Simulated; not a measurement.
# Real and imaginary parts of ε for PbO

Litharge (PbO) in the tetragonal space group P4/nmm, with a = 3.990 Å and c = 5.010 Å. The program computed the response with PBE and spin–orbit coupling, from independent transitions between the bands, on a mesh of 8 × 8 × 6 k-points, with Gaussian lines of 0.17 eV full width.

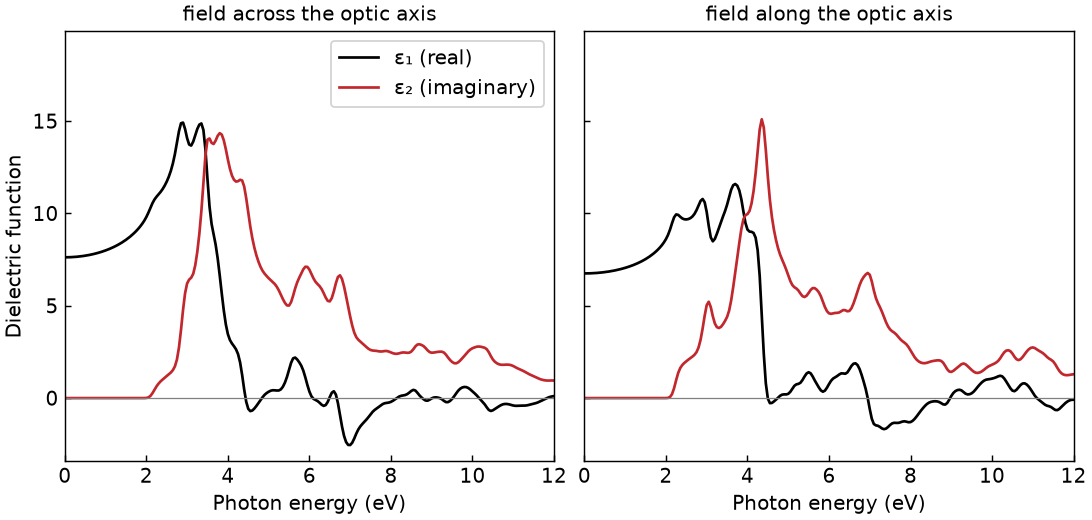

The curve of ε₁ starts from ε∞ = 7.62 with the field across the optic axis, which gives a refractive index of 2.76 for light well below the gap. ε₂ is largest at 3.8 eV, where it reaches 14.3, with further clear peaks at 5.9, 6.7 and 10.2 eV. ε₁ first turns negative at 4.4 eV. With the field along the optic axis, ε₁ starts from 6.75 (an index of 2.60). ε₂ is largest at 4.3 eV, where it reaches 15.1, with further clear peaks at 3.0, 6.9 and 11.0 eV. The smallest vertical gap on the mesh is 2.14 eV.

Small bumps, above all near the onset, can be left over from the k-mesh. Excitons are missing, so measured absorption is stronger near its onset. Local fields are left out too. The smallest gap of all, 1.11 eV on the mesh, is indirect; the weak absorption that sets in there needs phonons and is missing here. PBE as a rule gives too small gaps, so direct absorption probably starts at a higher energy in the real crystal.

Run time: 3.3 min on 4 threads of Arm Neoverse V2, shared host (SCF and optical response, PBE, spin-orbit, PbO, 4 atoms, k-mesh 6×6×5, cutoff 420 eV, dense mesh 8×8×6).
